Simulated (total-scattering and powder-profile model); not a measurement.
# Pair distribution function of KCrF₃

KCrF₃ (space group I4/mcm, No. 140); a = 6.052 Å and c = 8.022 Å. G(r) = 4πr(ρ(r) − ρ₀) was simulated for neutrons from the atoms' positions and thermal motion, cut at Q = 35 Å⁻¹ as a measurement would be.

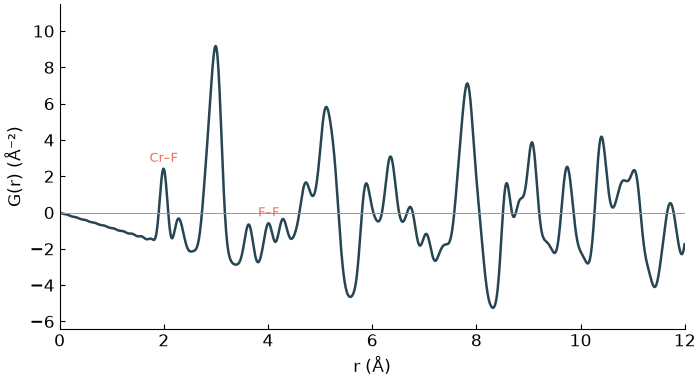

Cr–F pairs make the first peak, at 1.99 Å. In the structure Cr has four F neighbours at 2.00 Å. Cr–F pairs at 2.29 Å lie under the same peak or beside it. Next come F–F pairs at 2.82 Å and K–F pairs at 2.94 to 3.03 Å. Below the first distance there are no pairs, so G(r) falls along −4πρ₀r, here with ρ₀ = 0.068 atoms/Å³; the ripples on that line and between the peaks come from the cut at Q = 35 Å⁻¹.

```
pair  distance (Å)  neighbours per first atom
Cr–F          2.00                          4
Cr–F          2.29                          2
 F–F          2.82                        2.7
 K–F  2.94 to 3.03                         12
 F–F          3.04                        5.3
K–Cr          3.63                          8
 F–F  3.97 to 4.02                        2.7
```
